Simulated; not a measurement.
CH9BOSi2: molecular dynamics

System: CH9BOSi2.
Method: RKS r2SCAN-d3bj/def2-SVP.

The geometry comes from this level: PBE0-D4/def2-TZVP. Figures and captions count atoms from 1; the log counts them from 0 in places.

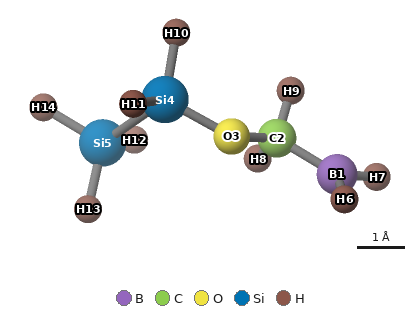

The input geometry (ball-and-stick view, seen at a tilt; atoms are numbered from 1 in the order of the input). Bond lengths as drawn: B–C 1.55 Å, B–H 1.19 to 1.20 Å, C–H 1.11 Å, C–O 1.41 Å, H–Si 1.48 to 1.49 Å, O–Si 1.65 Å and Si–Si 2.35 Å.

**The input**
```yaml
crystal:
  periodic: [false, false, false]
  atoms:
    - {symbol: B, position_ang: [-1.565160, 1.999192, 1.283638]}
    - {symbol: C, position_ang: [-1.059444, 0.856508, 0.370643]}
    - {symbol: O, position_ang: [-0.374369, -0.188523, 1.033085]}
    - {symbol: Si, position_ang: [0.225192, -1.495688, 0.226726]}
    - {symbol: Si, position_ang: [1.910147, -0.911364, -1.304192]}
    - {symbol: H, position_ang: [-1.382366, 1.996264, 2.463219]}
    - {symbol: H, position_ang: [-2.153364, 2.902162, 0.762579]}
    - {symbol: H, position_ang: [-0.428420, 1.316441, -0.413284]}
    - {symbol: H, position_ang: [-1.928776, 0.467704, -0.191890]}
    - {symbol: H, position_ang: [-0.869380, -2.189000, -0.518334]}
    - {symbol: H, position_ang: [0.761501, -2.409326, 1.266097]}
    - {symbol: H, position_ang: [1.393508, 0.019669, -2.346092]}
    - {symbol: H, position_ang: [3.054832, -0.252721, -0.618386]}
    - {symbol: H, position_ang: [2.403199, -2.140518, -1.985009]}
basis:
  gaussian: {orbitals: def2-SVP}
hamiltonian: {xc: {name: r2SCAN}, dispersion: d3bj}
md: {timestep: 0.5 fs, n_steps: 30, ensemble: nvt_nose_hoover, temperature: 1000, initial_velocities: maxwell_boltzmann, seed: 160}
```

Machine: 4 threads of Arm Neoverse V2, 23 GiB of memory available, shared host.

Launched with:
```bash
dft run in.yaml --threads 4 --pin off --events-out ev --progress --plain --max-ram 10444MiB
```

**Output**
```
Warning: the engine holds no damping parameters fitted to this dispersion correction and functional, so the run takes those fitted to r2scan beside the three-body term, which d3bj leaves out (hamiltonian.dispersion, under Limitations)
Functional definition: r2SCAN
  name "r2SCAN"
  cite "Furness, Kaplan, Ning, Perdew & Sun, J. Phys. Chem. Lett. 11, 8208 (2020) doi:10.1021/acs.jpclett.0c02405"
  cite "Furness, Kaplan, Ning, Perdew & Sun, J. Phys. Chem. Lett. 11, 9248 (2020) doi:10.1021/acs.jpclett.0c03077"
  parent r2scan
  parameter k0 = 0.174
  parameter k1 = 0.065
  parameter a1 = 4.9479
  exchange = r2scan_x(k0 = k0, k1 = k1, a1 = a1)
  correlation = r2scan_c
1369 factors; their error is unknown
mean field evaluation 1: about -19645.1352 eV, gradient 4.7e1 eV
mean field evaluation 2: about -19633.1930 eV, gradient 9.1e1 eV
mean field evaluation 4: about -19650.0998 eV, gradient 5.4e0 eV
mean field evaluation 8: about -19650.1622 eV, gradient 5.1e-2 eV
mean field evaluation 16: about -19650.0733 eV, gradient 8.2e-5 eV
mean field -19650.07327994 eV, -722.1268737399 hartree, gradient 8.2e-5 eV, S^2 0.000000; 0 other end points of the search recorded, 0 dependent functions left out
the calculation of the forces begins
reference -19650.07329305 eV, -722.1268742216 hartree; 28, 28 occupied and 95, 95 virtual orbitals, 1369 factors
md step     0: t =     0.00 fs  T =  1000.0 K  F+E_penalty+E_count = -19650.16270890 eV  E_kin = 1.551120 eV  conserved = -19648.61158891 eV  (25 SCF iters)
these checks for a lower state are left out or cut short: starts, cluster_reference, orbital_swaps, neighbouring_geometries, increment
1369 factors; their error is unknown
mean field -19650.06170369 eV, -722.1264483205 hartree, gradient 1.8e-5 eV, S^2 0.000000; 0 other end points of the search recorded, 0 dependent functions left out
the calculation of the forces begins
reference -19650.06171682 eV, -722.1264488028 hartree; 28, 28 occupied and 95, 95 virtual orbitals, 1369 factors
md step     1: t =     0.50 fs  T =   992.8 K  F+E_penalty+E_count = -19650.15114167 eV  E_kin = 1.539948 eV  conserved = -19648.61119390 eV  (29 SCF iters)
[... from here on the SCF iterations and repeated set-up lines of each step are left out, up to the last step ...]
md step     2: t =     1.00 fs  T =   960.2 K  F+E_penalty+E_count = -19650.09985215 eV  E_kin = 1.489398 eV  conserved = -19648.61045538 eV  (29 SCF iters)
md step     3: t =     1.50 fs  T =   909.0 K  F+E_penalty+E_count = -19650.01958620 eV  E_kin = 1.410027 eV  conserved = -19648.60956383 eV  (29 SCF iters)
md step     4: t =     2.00 fs  T =   847.8 K  F+E_penalty+E_count = -19649.92375354 eV  E_kin = 1.315067 eV  conserved = -19648.60870148 eV  (30 SCF iters)
md step     5: t =     2.50 fs  T =   785.0 K  F+E_penalty+E_count = -19649.82556023 eV  E_kin = 1.217584 eV  conserved = -19648.60800965 eV  (30 SCF iters)
md step     6: t =     3.00 fs  T =   727.4 K  F+E_penalty+E_count = -19649.73576360 eV  E_kin = 1.128265 eV  conserved = -19648.60756147 eV  (30 SCF iters)
md step     7: t =     3.50 fs  T =   679.6 K  F+E_penalty+E_count = -19649.66145267 eV  E_kin = 1.054198 eV  conserved = -19648.60736077 eV  (29 SCF iters)
md step     8: t =     4.00 fs  T =   643.9 K  F+E_penalty+E_count = -19649.60589469 eV  E_kin = 0.998696 eV  conserved = -19648.60736119 eV  (29 SCF iters)
md step     9: t =     4.50 fs  T =   620.1 K  F+E_penalty+E_count = -19649.56918106 eV  E_kin = 0.961920 eV  conserved = -19648.60749531 eV  (30 SCF iters)
md step    10: t =     5.00 fs  T =   607.2 K  F+E_penalty+E_count = -19649.54923056 eV  E_kin = 0.941850 eV  conserved = -19648.60770190 eV  (30 SCF iters)
md step    11: t =     5.50 fs  T =   602.9 K  F+E_penalty+E_count = -19649.54274102 eV  E_kin = 0.935227 eV  conserved = -19648.60793957 eV  (29 SCF iters)
md step    12: t =     6.00 fs  T =   604.9 K  F+E_penalty+E_count = -19649.54587852 eV  E_kin = 0.938242 eV  conserved = -19648.60818495 eV  (31 SCF iters)
md step    13: t =     6.50 fs  T =   610.5 K  F+E_penalty+E_count = -19649.55470576 eV  E_kin = 0.946972 eV  conserved = -19648.60842447 eV  (31 SCF iters)
md step    14: t =     7.00 fs  T =   617.4 K  F+E_penalty+E_count = -19649.56544825 eV  E_kin = 0.957652 eV  conserved = -19648.60864983 eV  (30 SCF iters)
md step    15: t =     7.50 fs  T =   623.3 K  F+E_penalty+E_count = -19649.57467522 eV  E_kin = 0.966855 eV  conserved = -19648.60885644 eV  (30 SCF iters)
md step    16: t =     8.00 fs  T =   626.4 K  F+E_penalty+E_count = -19649.57939900 eV  E_kin = 0.971591 eV  conserved = -19648.60904703 eV  (28 SCF iters)
md step    17: t =     8.50 fs  T =   624.9 K  F+E_penalty+E_count = -19649.57705519 eV  E_kin = 0.969288 eV  conserved = -19648.60922694 eV  (30 SCF iters)
md step    18: t =     9.00 fs  T =   617.5 K  F+E_penalty+E_count = -19649.56545065 eV  E_kin = 0.957759 eV  conserved = -19648.60938860 eV  (29 SCF iters)
md step    19: t =     9.50 fs  T =   603.0 K  F+E_penalty+E_count = -19649.54292315 eV  E_kin = 0.935389 eV  conserved = -19648.60948193 eV  (30 SCF iters)
md step    20: t =    10.00 fs  T =   581.5 K  F+E_penalty+E_count = -19649.50911808 eV  E_kin = 0.901925 eV  conserved = -19648.60940337 eV  (30 SCF iters)
md step    21: t =    10.50 fs  T =   554.3 K  F+E_penalty+E_count = -19649.46643101 eV  E_kin = 0.859853 eV  conserved = -19648.60905913 eV  (30 SCF iters)
md step    22: t =    11.00 fs  T =   525.8 K  F+E_penalty+E_count = -19649.42128792 eV  E_kin = 0.815602 eV  conserved = -19648.60844220 eV  (29 SCF iters)
md step    23: t =    11.50 fs  T =   502.4 K  F+E_penalty+E_count = -19649.38399330 eV  E_kin = 0.779309 eV  conserved = -19648.60772229 eV  (28 SCF iters)
md step    24: t =    12.00 fs  T =   491.4 K  F+E_penalty+E_count = -19649.36605639 eV  E_kin = 0.762183 eV  conserved = -19648.60720285 eV  (30 SCF iters)
md step    25: t =    12.50 fs  T =   497.8 K  F+E_penalty+E_count = -19649.37565449 eV  E_kin = 0.772139 eV  conserved = -19648.60715414 eV  (30 SCF iters)
md step    26: t =    13.00 fs  T =   522.2 K  F+E_penalty+E_count = -19649.41365384 eV  E_kin = 0.809999 eV  conserved = -19648.60763383 eV  (30 SCF iters)
md step    27: t =    13.50 fs  T =   560.0 K  F+E_penalty+E_count = -19649.47274945 eV  E_kin = 0.868662 eV  conserved = -19648.60844652 eV  (30 SCF iters)
md step    28: t =    14.00 fs  T =   603.3 K  F+E_penalty+E_count = -19649.54030399 eV  E_kin = 0.935815 eV  conserved = -19648.60927717 eV  (31 SCF iters)
md step    29: t =    14.50 fs  T =   643.7 K  F+E_penalty+E_count = -19649.60300989 eV  E_kin = 0.998401 eV  conserved = -19648.60987597 eV  (29 SCF iters)
these checks for a lower state are left out or cut short: starts, cluster_reference, orbital_swaps, neighbouring_geometries, increment
1369 factors; their error is unknown
mean field -19649.56019966 eV, -722.1080183872 hartree, gradient 2.2e-5 eV, S^2 0.000000; 0 other end points of the search recorded, 0 dependent functions left out
the calculation of the forces begins
reference -19649.56021281 eV, -722.1080188705 hartree; 28, 28 occupied and 95, 95 virtual orbitals, 1369 factors
1369 factors; their error is unknown
mean field evaluation 256: about -19649.5601 eV, gradient 1.7e-1 eV
mean field -19649.56019966 eV, -722.1080183872 hartree, gradient 2.2e-5 eV, S^2 0.000000; 1 other end points of the search recorded, 0 dependent functions left out
the calculation of the forces begins
reference -19649.56021281 eV, -722.1080188705 hartree; 28, 28 occupied and 95, 95 virtual orbitals, 1369 factors
md step    30: t =    15.00 fs  T =   674.6 K  F+E_penalty+E_count = -19649.65071431 eV  E_kin = 1.046350 eV  conserved = -19648.61015709 eV  (28 SCF iters)
```

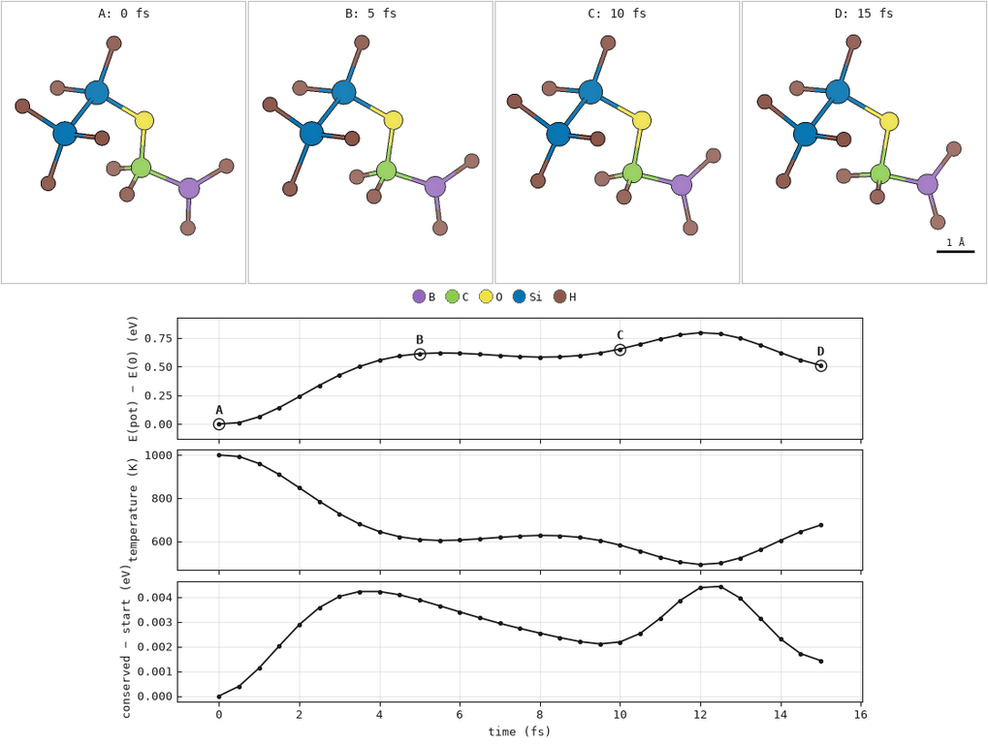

Frames of the molecular dynamics (ball-and-stick, seen at a tilt) above the curves, on which the letters mark them. The trajectory kept here has 31 frames over 15 fs. The temperature starts at 1000 K, ranges from 491 to 1000 K and averages 578 K over the second half. The potential energy ends 0.512 eV above its first value. The conserved quantity stays within 0.0044 eV. After an unweighted best fit of the last frame on the first, the root-mean-square displacement is 0.29 Å, and H6 has moved furthest (0.56 Å).

```
Total energy: -19649.65072747 eV, -722.1113452228 hartree
Atom 0 at    -1.700742     1.860719     1.302641 Å, force     0.801225    -1.505179     0.061006 eV/Å
Atom 1 at    -0.889240     0.983034     0.227347 Å, force    -0.530655    -1.604762     1.601002 eV/Å
Atom 2 at    -0.312697    -0.108930     1.118333 Å, force    -0.191572    -0.394429    -2.159817 eV/Å
Atom 3 at     0.202457    -1.518109     0.257909 Å, force     0.439495     1.497158     0.434895 eV/Å
Atom 4 at     1.871841    -0.910592    -1.329819 Å, force    -0.218994    -0.849587     0.797092 eV/Å
Atom 5 at    -1.761655     1.392167     2.444181 Å, force    -0.023527     0.312428    -0.654266 eV/Å
Atom 6 at    -2.197247     2.880660     1.069414 Å, force    -0.557832     1.155573    -0.430170 eV/Å
Atom 7 at    -0.050321     1.508689    -0.276278 Å, force    -0.231825     0.035344    -0.038435 eV/Å
Atom 8 at    -1.559922     0.487953    -0.582777 Å, force     0.736341     0.906230     0.941589 eV/Å
Atom 9 at    -0.840035    -2.216396    -0.527582 Å, force    -0.484499    -0.054083    -0.018746 eV/Å
Atom 10 at     0.747218    -2.450572     1.276176 Å, force     0.051783    -0.058949     0.064618 eV/Å
Atom 11 at     1.399108    -0.131959    -2.464136 Å, force    -0.313239     0.530128    -0.509456 eV/Å
Atom 12 at     2.982290    -0.205811    -0.640121 Å, force     0.220164     0.038559    -0.043929 eV/Å
Atom 13 at     2.279075    -2.236784    -1.884162 Å, force     0.303136    -0.008430    -0.045382 eV/Å
Dipole moment:    -0.113552     0.124172    -0.252045 e Å
```

**Trajectory as extended XYZ (Å, eV, eV/Å), 7 of the 31 frames kept, from step=0 to step=30**
```
14
Properties=species:S:1:pos:R:3:forces:R:3 step=0 time_fs=0.0 energy=-19650.16271 temperature=1000.0
B    -1.5652    1.9992    1.2836    0.0247  -0.0710  -0.0916
C    -1.0594    0.8565    0.3706    0.0559  -0.0171   0.2790
O    -0.3744   -0.1885    1.0331   -0.1539   0.4402   0.3908
Si    0.2252   -1.4957    0.2267    0.2626  -0.5093  -0.2327
Si    1.9101   -0.9114   -1.3042   -0.0570  -0.0197   0.0436
H    -1.3824    1.9963    2.4632    0.0470  -0.0054   0.2857
H    -2.1534    2.9022    0.7626   -0.1417   0.2161  -0.1251
H    -0.4284    1.3164   -0.4133    0.1438   0.1648  -0.2391
H    -1.9288    0.4677   -0.1919   -0.2561  -0.0645  -0.1829
H    -0.8694   -2.1890   -0.5183   -0.0952  -0.0864  -0.0857
H     0.7615   -2.4093    1.2661    0.0601  -0.0863   0.0535
H     1.3935    0.0197   -2.3461   -0.0432   0.0856  -0.0954
H     3.0548   -0.2527   -0.6184    0.1018   0.0640   0.0660
H     2.4032   -2.1405   -1.9850    0.0510  -0.1110  -0.0660
14
Properties=species:S:1:pos:R:3:forces:R:3 step=5 time_fs=2.5 energy=-19649.82556 temperature=785.0
B    -1.6046    1.9716    1.2908    1.2541  -0.6813   0.5659
C    -1.0274    0.8814    0.3277   -0.9469  -0.5722   0.6193
O    -0.3549   -0.1816    1.0631   -0.8634   0.8554  -0.7899
Si    0.2212   -1.4988    0.2329   -0.2879  -0.8303  -0.5192
Si    1.9070   -0.9152   -1.3074   -0.7249   2.1098  -0.3879
H    -1.4003    1.9273    2.4950   -0.2353  -0.1692  -0.3512
H    -2.1103    2.9151    0.8399   -0.7278   0.8848  -0.5508
H    -0.3712    1.3342   -0.4320    0.2936   0.2009  -0.1087
H    -1.9289    0.5418   -0.3154    0.9139  -0.1009   0.7316
H    -0.8931   -2.2367   -0.5814    0.5841   0.4549   0.5576
H     0.7620   -2.4133    1.2914   -0.0428   0.0329  -0.1817
H     1.3407    0.0738   -2.4791    0.6318  -1.0300   1.3064
H     3.0531   -0.2178   -0.5759   -0.3438  -0.2653  -0.3774
H     2.3287   -2.1329   -1.9475    0.4954  -0.8896  -0.5142
14
Properties=species:S:1:pos:R:3:forces:R:3 step=10 time_fs=5.0 energy=-19649.54923 temperature=607.2
B    -1.6377    1.9411    1.3005    1.4026   0.3253  -0.0219
C    -0.9995    0.9038    0.2878   -0.6118  -0.2847   1.0239
O    -0.3385   -0.1715    1.0902   -1.1639   0.8719  -1.7163
Si    0.2167   -1.5035    0.2380   -0.3500  -0.6348  -0.4577
Si    1.9024   -0.9149   -1.3114   -0.8122   1.9979  -0.6233
H    -1.4316    1.8487    2.5083   -0.3886  -0.2489  -0.4928
H    -2.1056    2.9716    0.8889   -0.3788  -0.0871  -0.1731
H    -0.2990    1.3627   -0.4548   -0.0401  -0.0007   0.4554
H    -1.8804    0.6081   -0.3994    0.8900  -0.4661   0.8032
H    -0.8848   -2.2592   -0.6132    0.6641   0.5989   0.7690
H     0.7602   -2.4157    1.3064   -0.0810   0.0641  -0.2861
H     1.3231    0.0707   -2.5391    0.7619  -1.1890   1.6111
H     3.0329   -0.1977   -0.5546   -0.3838  -0.3769  -0.5414
H     2.2815   -2.1726   -1.9374    0.4916  -0.5701  -0.3499
14
Properties=species:S:1:pos:R:3:forces:R:3 step=15 time_fs=7.5 energy=-19649.57467 temperature=623.3
B    -1.6630    1.9123    1.3099    1.2086   1.3949  -1.0177
C    -0.9743    0.9248    0.2535    0.5170   0.1707   2.2360
O    -0.3264   -0.1582    1.1109   -1.1691   0.6327  -2.3260
Si    0.2116   -1.5096    0.2421    0.0463   0.0916  -0.1086
Si    1.8960   -0.9106   -1.3167   -0.7188   0.3239  -0.7326
H    -1.4854    1.7553    2.4949   -0.3739  -0.2836  -0.0898
H    -2.1237    3.0232    0.9269    0.0086  -1.1230   0.1724
H    -0.2284    1.3921   -0.4521   -0.2394  -0.0470   0.7115
H    -1.7840    0.6458   -0.4401   -0.1874  -0.9740  -0.0492
H    -0.8396   -2.2477   -0.6013    0.1650   0.3358   0.5048
H     0.7541   -2.4150    1.3053   -0.0255  -0.0313  -0.1944
H     1.3494   -0.0006   -2.5063    0.5002  -0.7087   1.0968
H     2.9918   -0.1986   -0.5639    0.0090  -0.1995  -0.3569
H     2.2625   -2.2430   -1.9465    0.2594   0.4176   0.1536
14
Properties=species:S:1:pos:R:3:forces:R:3 step=20 time_fs=10.0 energy=-19649.50912 temperature=581.5
B    -1.6816    1.8908    1.3139    1.0756   1.3196  -1.4483
C    -0.9470    0.9465    0.2303    0.6477  -0.0460   3.2250
O    -0.3187   -0.1426    1.1230   -0.9660   0.3188  -2.5977
Si    0.2066   -1.5153    0.2461    0.8422   1.1885   0.5181
Si    1.8882   -0.9057   -1.3233   -0.2825  -2.0426   0.5750
H    -1.5613    1.6451    2.4758   -0.3020  -0.2698   0.2122
H    -2.1430    3.0130    0.9735    0.0432  -1.0746   0.1393
H    -0.1700    1.4199   -0.4097   -0.0297   0.1537   0.4043
H    -1.6959    0.6276   -0.4821   -0.6346  -0.9650  -0.4899
H    -0.7868   -2.2180   -0.5614   -0.7897  -0.2649  -0.1792
H     0.7467   -2.4164    1.2932    0.0769  -0.1742   0.0098
H     1.4023   -0.1094   -2.4149   -0.4024   0.7686  -0.8306
H     2.9524   -0.2107   -0.5935    0.5976   0.1411   0.0408
H     2.2597   -2.2911   -1.9478    0.1235   0.9468   0.4213
14
Properties=species:S:1:pos:R:3:forces:R:3 step=25 time_fs=12.5 energy=-19649.37565 temperature=497.8
B    -1.6941    1.8761    1.3104    1.0722  -0.0891  -0.7688
C    -0.9170    0.9675    0.2225   -0.5769  -1.1445   2.5383
O    -0.3145   -0.1258    1.1254   -0.6176  -0.0079  -2.5306
Si    0.2033   -1.5186    0.2512    1.2061   1.8625   0.8531
Si    1.8798   -0.9050   -1.3286    0.2967  -3.2658   2.2243
H    -1.6553    1.5198    2.4655   -0.2140  -0.0482  -0.1788
H    -2.1615    2.9441    1.0269   -0.2855   0.0926  -0.1898
H    -0.1133    1.4566   -0.3437    0.1569   0.2902  -0.0163
H    -1.6373    0.5571   -0.5453    0.3811   0.0412   0.4842
H    -0.7791   -2.2027   -0.5306   -1.2600  -0.5584  -0.5433
H     0.7436   -2.4276    1.2812    0.1229  -0.2104   0.1330
H     1.4311   -0.1722   -2.3742   -1.1763   1.9845  -2.5557
H     2.9465   -0.2154   -0.6218    0.7576   0.2702   0.2056
H     2.2649   -2.2858   -1.9256    0.1366   0.7832   0.3448
14
Properties=species:S:1:pos:R:3:forces:R:3 step=30 time_fs=15.0 energy=-19649.65071 temperature=674.6
B    -1.7007    1.8607    1.3026    0.8012  -1.5052   0.0610
C    -0.8892    0.9830    0.2273   -0.5307  -1.6048   1.6010
O    -0.3127   -0.1089    1.1183   -0.1916  -0.3944  -2.1598
Si    0.2025   -1.5181    0.2579    0.4395   1.4972   0.4349
Si    1.8718   -0.9106   -1.3298   -0.2190  -0.8496   0.7971
H    -1.7617    1.3922    2.4442   -0.0235   0.3124  -0.6543
H    -2.1972    2.8807    1.0694   -0.5578   1.1556  -0.4302
H    -0.0503    1.5087   -0.2763   -0.2318   0.0353  -0.0384
H    -1.5599    0.4880   -0.5828    0.7363   0.9062   0.9416
H    -0.8400   -2.2164   -0.5276   -0.4845  -0.0541  -0.0187
H     0.7472   -2.4506    1.2762    0.0518  -0.0589   0.0646
H     1.3991   -0.1320   -2.4641   -0.3132   0.5301  -0.5095
H     2.9823   -0.2058   -0.6401    0.2202   0.0386  -0.0439
H     2.2791   -2.2368   -1.8842    0.3031  -0.0084  -0.0454
```

**Key numbers**

| quantity | value |
| --- | --- |
| outcome | finished |
| mean temperature over the second half | 578 K |
| trajectory | 30 steps, 15 fs |
| ensemble | nvt_nose_hoover |
| temperature in the input | 1000 K |
| time step | 0.5 fs |
| potential energy (last step) | −19649.6507 eV |
| mean-field energy (last step) | −19649.5602 eV |
| dispersion energy (last step) | −0.0905 eV |
| SCF solution under orbital rotations (last step) | stable |
| largest force (length of the vector) (last step) | 2.328 eV/Å |
| dipole moment (last step) | 1.46 D |
| wall time | 77 s (CPU time 4.9 min) |
| peak memory | 0.19 GiB |

**Notes**

The program warns: the dispersion correction has no parameters fitted for this combination and takes those fitted for r2SCAN with other terms. So short a trajectory is not equilibrated. The temperature stays far from the 1000 K of the thermostat over the second half: the run isn't equilibrated.
